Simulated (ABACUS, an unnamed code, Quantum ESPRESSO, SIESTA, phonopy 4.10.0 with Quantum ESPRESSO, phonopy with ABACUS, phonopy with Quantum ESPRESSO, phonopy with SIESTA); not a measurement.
## InP (F-43m): frozen phonons in the unit cell

Wanted: relaxed cell and Γ modes of InP (F-43m), from more than one program.

Calculated with Quantum ESPRESSO 7.5; DFT PBE, scalar-relativistic, plane waves, PseudoDojo norm-conserving pseudopotentials (first level).

The database entry behind the starting cell differs from later determinations by our own check (0.1 to 0.3 % short, probably kX units), so it need not match the best structure at ambient conditions.

## 1. Set-up

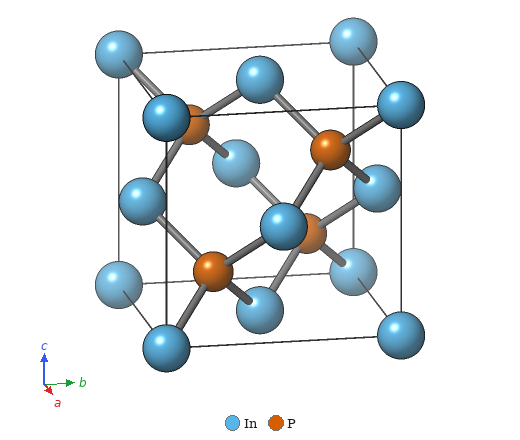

The cell as given, slightly off an axis (indium blue, phosphorus orange). This picture shows the conventional cell, with its axes. Bonds to atoms that aren't drawn are left out. Some periodic images of atoms are drawn too.

## 2. A first look

A cheap run with smearing and empty bands tells whether the crystal has a gap, which sets the smearing width and the k meshes later on.

This step: DFT PBE, scalar-relativistic, plane waves, PAW; PAW set soft_1 (unnamed code).

File input.yaml:

```yaml
crystal:
  lattice:
    - [0.0, 2.9305, 2.9305]
    - [2.9305, 0.0, 2.9305]
    - [2.9305, 2.9305, 0.0]
  atoms:
    - { symbol: In, position: [0.0, 0.0, 0.0] }
    - { symbol: P, position: [0.25, 0.25, 0.25] }
kpoints:
  mp_grid: { grid: [6, 6, 6] }
hamiltonian:
  xc: pbe
  pseudopotentials: { kind: paw, paw: { folder: soft_1 } }
scf:
  occupations: { method: gaussian, width: 0.1 }
output:
  forces: true
  stress: true
  eigenvalues: true
```

Run with:

```bash
$ dft run input.yaml --threads 2 --pin off --max-ram 5120MiB --backend cpu --events-out ev --progress --plain --runs-dir out
```

Numbers of over 12 decimals in the logs are rounded to 6 here.

The log of the run:

```text
Engine: dft, x86_64-unknown-linux-gnu
Pseudopotentials: kind: paw
Pseudopotential: In, paw, valence charge 13, recommended cutoff 420 eV (normal), soft_1/In.paw
Pseudopotential: P, paw, valence charge 5, recommended cutoff 420 eV (normal), soft_1/P.paw
Functional definition: PBE
  parameter kappa = 0.804
  parameter beta = 0.066725
  exchange = pbe_x(kappa = kappa, mu = beta*pi^2/3)
  correlation = pbe_c(beta = beta)
Crystal: 2 atoms, lattice volume = 50.333 Å³
Basis set: ecut = 420 eV, 941 PW (Γ), exchange–correlation on 60×60×60 points (8 copies of the dense FFT grid, shifted against one another)
Bands: 13, of which v1, the nominal top of the filled ones, is band 9 counted from 1 (8 counted from 0)
Symmetry: 24 space group operations
Space group: F-43m (ITA 216), of the structure as read, at distance tolerance 3.7e-5 Å
k-points: 16 of 216 (time reversal used)
[...]
E_aug_tail   = 0.000149  (compensation charges beyond the density's cutoff)
  E_ewald      = -1220.708286
  E_smearing   = -0.000000  (= −TS)
  E_closure    = 0.000000  (closes the sum)
  Σ components = -6354.038215   (vs F -6354.038215, Δ=0.00e0)
--- Forces (eV/Å), atoms counted from 1 ---
  atom   1  In     0.00000000     0.00000000     0.00000000
  atom   2  P     -0.00000000    -0.00000000     0.00000000
  max |Σ_I F_I| component: 7.40e-17 eV/Å
--- Stress (GPa, compression-positive) ---
        3.347722      -0.000000      -0.000000
       -0.000000       3.347722       0.000000
        0.000000       0.000000       3.347722
  P = ⅓ Tr σ = 3.3477 GPa (33.477 kbar)
--- Band table (eV; the first three rows and the last of 16) ---
  k-point 0: bands = [... 5 lower, -4.4810, 7.0364, 7.0364, 7.0364, 7.7482, 11.1212, 11.1212, 11.1212]
  k-point 1: bands = [... 5 lower, -4.1677, 4.8549, 6.7318, 6.7318, 8.8379, 11.5277, 11.5600, 11.5600]
  k-point 2: bands = [... 5 lower, -3.3590, 2.4721, 6.2595, 6.2595, 8.6915, 11.8993, 11.8993, 13.3058]
  k-point 15: bands = [... 5 lower, -2.0428, 1.3946, 4.2296, 4.2532, 10.3159, 10.6583, 13.8251, 14.1086]
[key lines of the parts left out:]
SCF converged after 7 iterations
Free energy (F): -6354.038215 eV
Fermi energy:    7.399725 eV
```

Elapsed: 0.96 s, on 2 threads of AMD EPYC 7B13 (Zen 3), shared host; peak memory 0.34 GiB; 1.1 s of CPU time.

Numbers from this step:

```
pressure          : 3.348 GPa
volume per atom   : 25.17 Å³
gap on the k-mesh : 0.7117 eV
```

A gap of 0.71 eV opens on this mesh, so the crystal is taken as an insulator; the start stands at 3.3 GPa.

## 3. Relaxing the cell, Quantum ESPRESSO PBE

A level has its own equilibrium cell, which is sought here; levels that aren't relaxed below take the first one's cell. Plane waves with PseudoDojo NC potentials: the basis doesn't move with the atoms and converges with the cutoff.

This step: DFT PBE, scalar-relativistic, plane waves, PseudoDojo norm-conserving pseudopotentials (Quantum ESPRESSO 7.5).

File relax.py:

```python
import os
import numpy as np
from ase.io import read, write
from ase.calculators.espresso import Espresso, EspressoProfile
from ase.constraints import FixSymmetry
from ase.optimize import BFGS
from ase.filters import FrechetCellFilter

def calculator(label):
    return Espresso(profile=EspressoProfile(command='mpirun -n 2 pw.x -nk 2', pseudo_dir=os.path.abspath('pseudo')), directory=label,
                    pseudopotentials={'In': 'In.upf', 'P': 'P.upf'}, kpts=(8, 8, 8),
                    input_data=dict(ecutwfc=73.0, ecutrho=292.0, occupations='smearing', smearing='gaussian', degauss=0.002, conv_thr=1e-10,
                                    mixing_beta=0.7, electron_maxstep=200, tprnfor=True, tstress=True))

atoms = read('POSCAR')
atoms.set_constraint(FixSymmetry(atoms, symprec=1e-3))
atoms.calc = calculator('relax')
opt = BFGS(FrechetCellFilter(atoms), trajectory='relax.traj')
if not opt.run(fmax=0.002, steps=80):
    raise RuntimeError('relaxation not converged')
print('cell', atoms.cell.cellpar().round(4), 'volume per atom', round(atoms.get_volume() / len(atoms), 4))
```

File POSCAR:

```
In P 
 1.0000000000000000
     0.0000000000000000    2.9304999999999999    2.9304999999999999
     2.9304999999999999    0.0000000000000000    2.9304999999999999
     2.9304999999999999    2.9304999999999999    0.0000000000000000
 In  P  
   1   1
Direct
  0.0000000000000000  0.0000000000000000 -0.0000000000000000
  0.2500000000000000  0.2500000000000000  0.2500000000000000
```

Run with:

```bash
$ python relax.py
```

The log of the run:

```text
[clock times left out]
Step          Energy          fmax
BFGS:    0    -1997.145057        0.534533
BFGS:    1    -1997.155862        0.407814
BFGS:    2    -1997.171615        0.024324
BFGS:    3    -1997.171678        0.001215
cell [ 4.2149  4.2149  4.2149 60.     60.     60.    ] volume per atom 26.4743
```

The steps of the relaxation:

```
step  energy less that of the first step (eV)  volume (Å³)
   1                                   0.0000        50.33
   2                                  -0.0108        50.91
   3                                  -0.0266        52.82
   4                                  -0.0266        52.95
```

```
conventional cell, symmetrised  before  after  change
                         a (Å)   5.861  5.961  +1.7 %
                         b (Å)   5.861  5.961  +1.7 %
                         c (Å)   5.861  5.961  +1.7 %
              volume (Å³/atom)   25.17  26.47  +5.2 %
```

Final coordinates:

```
In P
1.0
     0.00000    2.98040    2.98040
     2.98040    0.00000    2.98040
     2.98040    2.98040    0.00000
In P
1 1
Cartesian
  0.0000 0.0000 0.0000
  1.4902 1.4902 1.4902
```

Numbers from this step:

* volume per atom: 26.47 Å³

The cutoff is raised for this step, since the stress converges more slowly than the forces and a low one would shrink the cell.

## 4. Displaced cells, Quantum ESPRESSO PBE (own cell)

At the zone centre all cells move alike, so single atoms of the unit cell are moved, by 0.02 Å along the few directions that symmetry leaves unlike.

File forces.py:

```python
import os
import numpy as np
from ase.io import read, write
from ase.calculators.espresso import Espresso, EspressoProfile
from glob import glob

def calculator(label):
    return Espresso(profile=EspressoProfile(command='mpirun -n 2 pw.x -nk 2', pseudo_dir=os.path.abspath('pseudo')), directory=label,
                    pseudopotentials={'In': 'In.upf', 'P': 'P.upf'}, kpts=(8, 8, 8),
                    input_data=dict(ecutwfc=62.0, ecutrho=248.0, occupations='smearing', smearing='gaussian', degauss=0.002, conv_thr=1e-10,
                                    mixing_beta=0.7, electron_maxstep=200, tprnfor=True, tstress=False))

forces = []
for name in sorted(glob('POSCAR-*')):
    atoms = read(name, format='vasp')
    atoms.calc = calculator(name.replace('POSCAR', 'disp'))
    forces.append(atoms.get_forces())
    print(name, 'energy', round(atoms.get_potential_energy(), 6), 'eV  largest force', round(float(abs(forces[-1]).max()), 5), 'eV/A', flush=True)
np.save('forces.npy', np.array(forces))
```

File POSCAR:

```
In P 
 1.0000000000000000
     0.0000000000000000    2.9804019999999976    2.9804020000000033
     2.9804020000000002    0.0000000000000000    2.9804020000000016
     2.9804020000000002    2.9804019999999962    0.0000000000000000
 In  P  
   1   1
Direct
  0.0000000000000000  0.0000000000000000  0.0000000000000000
  0.2500000000000000  0.2500000000000000  0.2500000000000000
```

File displace.py:

```python
import phonopy
from phonopy.interface.calculator import read_crystal_structure, write_supercells_with_displacements

cell, info = read_crystal_structure('POSCAR', interface_mode='vasp')
ph = phonopy.Phonopy(cell, supercell_matrix=[1, 1, 1], primitive_matrix='P')
ph.generate_displacements(distance=0.02)
write_supercells_with_displacements('vasp', ph.supercell, ph.supercells_with_displacements)
ph.save('phonopy_disp.yaml')
print(len(ph.supercells_with_displacements), 'displaced supercells of', len(ph.supercell), 'atoms')
```

Run with:

```bash
$ python displace.py
$ python forces.py
```

The log of the run:

```text
POSCAR-001 energy -1997.16092 eV  largest force 0.10295 eV/A
POSCAR-002 energy -1997.16092 eV  largest force 0.10296 eV/A
```

The largest force component is 0.10 eV/Å.

## 5. Force constants by phonopy, Quantum ESPRESSO PBE (own cell)

Forces over shifts give the constants, symmetry fills in the rest, and the drift of the forces is removed so that the acoustic modes vanish at Γ.

File phonons.py:

```python
import numpy as np
import phonopy

ph = phonopy.load('phonopy_disp.yaml', produce_fc=False, is_nac=False)
f = np.load('forces.npy')
ph.forces = f - f.mean(axis=1, keepdims=True)
ph.produce_force_constants()
ph.symmetrize_force_constants()
ph.run_qpoints([[0, 0, 0]])
print('THz', np.round(ph.qpoints.frequencies[0], 3))
ph.set_irreps([0, 0, 0], degeneracy_tolerance=0.05)
ph.show_irreps()
```

Run with:

```bash
$ python phonons.py
```

The log of the run:

```text
THz [-0.    0.    0.    8.54  8.54  8.54]

-------------------------------
  Irreducible representations
-------------------------------
q-point: [0. 0. 0.]
Point group: -43m
Point group at q-point: -43m

Original rotation matrices:

     1         2         3         4         5         6
 --------  --------  --------  --------  --------  --------
  1  0  0   0  1  0   0  0  1  -1 -1 -1  -1 -1 -1   1  0  0
  0  1  0   0  0  1  -1 -1 -1   1  0  0   0  0  1  -1 -1 -1
  0  0  1  -1 -1 -1   1  0  0   0  1  0   0  1  0   0  0  1

     7         8         9        10        11        12
 --------  --------  --------  --------  --------  --------
  0  1  0   0  0  1  -1 -1 -1   1  0  0   0  1  0   0  0  1
  1  0  0   0  1  0   1  0  0   0  1  0   0  0  1  -1 -1 -1
 -1 -1 -1   1  0  0   0  0  1  -1 -1 -1   1  0  0   0  1  0

    13        14        15        16        17        18
 --------  --------  --------  --------  --------  --------
  1  0  0   0  1  0   0  0  1  -1 -1 -1   0  1  0   0  0  1
 -1 -1 -1   1  0  0   0  1  0   0  0  1  -1 -1 -1   1  0  0
  0  1  0   0  0  1  -1 -1 -1   1  0  0   0  0  1  -1 -1 -1

    19        20        21        22        23        24
 --------  --------  --------  --------  --------  --------
 -1 -1 -1   1  0  0   0  0  1  -1 -1 -1   1  0  0   0  1  0
  0  1  0   0  0  1   1  0  0   0  1  0   0  0  1  -1 -1 -1
  1  0  0   0  1  0   0  1  0   0  0  1  -1 -1 -1   1  0  0

Transformation matrix:

 0.000  0.500  0.500
-0.500 -0.500 -0.000
 0.500  0.000  0.500

Rotation matrices after transformation matrix:

     E        S4        C2        S4        C2        sgd
 --------  --------  --------  --------  --------  --------
  1  0  0   0  1  0  -1  0  0   0 -1  0   1  0  0   0  1  0
  0  1  0  -1  0  0   0 -1  0   1  0  0   0 -1  0   1  0  0
  0  0  1   0  0 -1   0  0  1   0  0 -1   0  0 -1   0  0  1

    C2        sgd       C3        sgd       C3        S4
 --------  --------  --------  --------  --------  --------
 -1  0  0   0 -1  0   0  0  1   0  0 -1   0  0  1   0  0 -1
  0  1  0  -1  0  0   1  0  0   0  1  0  -1  0  0   0 -1  0
  0  0 -1   0  0  1   0  1  0  -1  0  0   0 -1  0   1  0  0

    C3        sgd       C3        S4        C3        S4
 --------  --------  --------  --------  --------  --------
  0  0 -1   0  0  1   0  0 -1   0  0  1   0  1  0  -1  0  0
  1  0  0   0  1  0  -1  0  0   0 -1  0   0  0  1   0  0 -1
  0 -1  0   1  0  0   0  1  0  -1  0  0   1  0  0   0  1  0

    C3        sgd       C3        sgd       C3        S4
 --------  --------  --------  --------  --------  --------
  0 -1  0   1  0  0   0 -1  0   1  0  0   0  1  0  -1  0  0
  0  0  1   0  0 -1   0  0 -1   0  0  1   0  0 -1   0  0  1
 -1  0  0   0 -1  0   1  0  0   0  1  0  -1  0  0   0 -1  0

Character table:

  1 (  -0.000): T2
    ( 3,   0.0) ( 1, 180.0) ( 1, 180.0) ( 1, 180.0) ( 1, 180.0) ( 1,   0.0)
    ( 1, 180.0) ( 1,   0.0) ( 0,   0.0) ( 1,   0.0) ( 0,   0.0) ( 1, 180.0)
    ( 0,   0.0) ( 1,   0.0) ( 0,   0.0) ( 1, 180.0) ( 0,   0.0) ( 1, 180.0)
    ( 0,   0.0) ( 1,   0.0) ( 0,   0.0) ( 1,   0.0) ( 0,   0.0) ( 1, 180.0)

  4 (   8.540): T2
    ( 3,   0.0) ( 1, 180.0) ( 1, 180.0) ( 1, 180.0) ( 1, 180.0) ( 1,   0.0)
    ( 1, 180.0) ( 1,   0.0) ( 0,   0.0) ( 1,   0.0) ( 0,   0.0) ( 1, 180.0)
    ( 0,   0.0) ( 1,   0.0) ( 0,   0.0) ( 1, 180.0) ( 0,   0.0) ( 1, 180.0)
    ( 0,   0.0) ( 1,   0.0) ( 0,   0.0) ( 1,   0.0) ( 0,   0.0) ( 1, 180.0)
```

Numbers from this step:

| Property | Result |
| --- | --- |
| highest optical zone-centre mode (no LO-TO term) | 284.9 cm⁻¹ |
| lowest optical zone-centre mode | 284.9 cm⁻¹ |

No LO-TO term; unit eigenvectors of the mass-weighted matrix. The modes at Γ (shares of kinetic energy by element, %):

```
mode  frequency (cm⁻¹)  symmetry  In %  P %
   1               0.0        T2    79   21
   2               0.0        T2    79   21
   3               0.0        T2    79   21
   4             284.9        T2    21   79
   5             284.9        T2    21   79
   6             284.9        T2    21   79
```

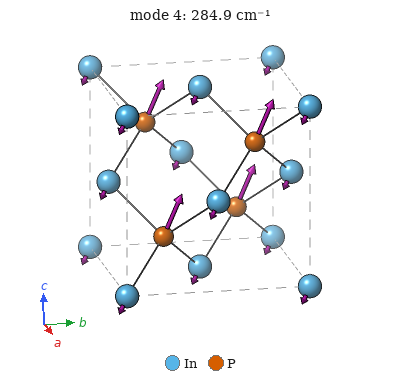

Displacement patterns of mode 4 at Γ; arrows are exaggerated. Bonds to atoms that aren't drawn are left out. Some periodic images of atoms are drawn too.

The lowest optical mode at Γ lies at 285 cm⁻¹.

## 6. Forces on displaced atoms, ABACUS PBE

Plane waves with PseudoDojo NC potentials: the basis doesn't move with the atoms and converges with the cutoff.

This step: DFT PBE, scalar-relativistic, plane waves, PseudoDojo norm-conserving pseudopotentials (ABACUS 3.10.1).

File forces.py:

```python
import os
import numpy as np
from ase.io import read, write
import re
import subprocess
from ase.calculators.calculator import Calculator, all_changes
from ase.data import atomic_masses, atomic_numbers
from ase.units import Bohr, GPa
from glob import glob

INPUT = """INPUT_PARAMETERS
calculation scf
basis_type pw
dft_functional pbe
ecutwfc 62.0
pseudo_dir ../pseudo
smearing_method gauss
smearing_sigma 0.002
scf_thr 1e-10
scf_nmax 200
mixing_type broyden
mixing_beta 0.5
symmetry 1
cal_force 1
cal_stress 0
"""
KPT = "K_POINTS\n0\nGamma\n8 8 8 0 0 0\n"


class Abacus(Calculator):
    implemented_properties = ['energy', 'free_energy', 'forces', 'stress']

    def calculate(self, atoms=None, properties=None, system_changes=all_changes):
        super().calculate(atoms, properties, system_changes)
        a, d = self.atoms, self.directory
        elements = list(dict.fromkeys(a.symbols))
        stru = 'ATOMIC_SPECIES\n' + ''.join(f'{e} {atomic_masses[atomic_numbers[e]]:.4f} {e}.upf\n' for e in elements)
        stru += f'\nLATTICE_CONSTANT\n{1 / Bohr:.10f}\n\nLATTICE_VECTORS\n' + ''.join('%.10f %.10f %.10f\n' % tuple(v) for v in a.cell)
        stru += '\nATOMIC_POSITIONS\nDirect\n'
        for e in elements:
            x = a.get_scaled_positions(wrap=False)[a.symbols == e]
            stru += f'\n{e}\n0.0\n{len(x)}\n' + ''.join('%.10f %.10f %.10f 1 1 1\n' % tuple(v) for v in x)
        os.makedirs(d, exist_ok=True)
        for name, text in (('INPUT', INPUT), ('KPT', KPT), ('STRU', stru)):
            open(f'{d}/{name}', 'w').write(text)
        subprocess.run('abacus > abacus.out', shell=True, cwd=d, check=True)
        log = open(f'{d}/OUT.ABACUS/running_scf.log').read()
        if 'convergence has not been achieved' in log:
            raise RuntimeError('SCF not converged')
        rows = lambda head, n, k: np.array([l.split()[-3:] for l in log.split(head)[-1].split('\n') if len(l.split()) == k and re.search(r'\d\.\d', l)][:n], float)
        self.results['energy'] = self.results['free_energy'] = float(re.findall(r'!FINAL_ETOT_IS\s+(\S+)', log)[-1])
        self.results['forces'] = rows('TOTAL-FORCE (eV/Angstrom)', len(a), 4)
        if 'TOTAL-STRESS' in log:
            self.results['stress'] = -rows('TOTAL-STRESS (KBAR)', 3, 3).flat[[0, 4, 8, 5, 2, 1]] * 0.1 * GPa


def calculator(label):
    return Abacus(directory=label)

forces = []
for name in sorted(glob('POSCAR-*')):
    atoms = read(name, format='vasp')
    atoms.calc = calculator(name.replace('POSCAR', 'disp'))
    forces.append(atoms.get_forces())
    print(name, 'energy', round(atoms.get_potential_energy(), 6), 'eV  largest force', round(float(abs(forces[-1]).max()), 5), 'eV/A', flush=True)
np.save('forces.npy', np.array(forces))
```

POSCAR is that of step 4.

displace.py is that of step 4.

Run with:

```bash
$ python displace.py
$ OMP_NUM_THREADS=2 python forces.py
```

The log of the run:

```text
Info: Local MPI proc number: 1,OpenMP thread number: 2,Total thread number: 2,Local thread limit: 128
POSCAR-001 energy -1997.162304 eV  largest force 0.10286 eV/A
Info: Local MPI proc number: 1,OpenMP thread number: 2,Total thread number: 2,Local thread limit: 128
POSCAR-002 energy -1997.162304 eV  largest force 0.10279 eV/A
```

Hardware: 2 threads.

Numbers from this step:

```
net force left over, by displaced cell : 0, 0 eV/Å
```

The largest force component is 0.10 eV/Å.

(Part 1 of 2 ends here.)

[Host names and launcher messages were left out of these logs when they were recorded.]

[Logs are printed without paths, hosts, clocks, repeated set-up lines and the standing remarks that a program may print on its own settings, such as how far it seeks lower states.]

[Hosts, paths, dates, database ids (printed as entryN), source tags and the programs' standing remarks are cut or masked in the printed files.]
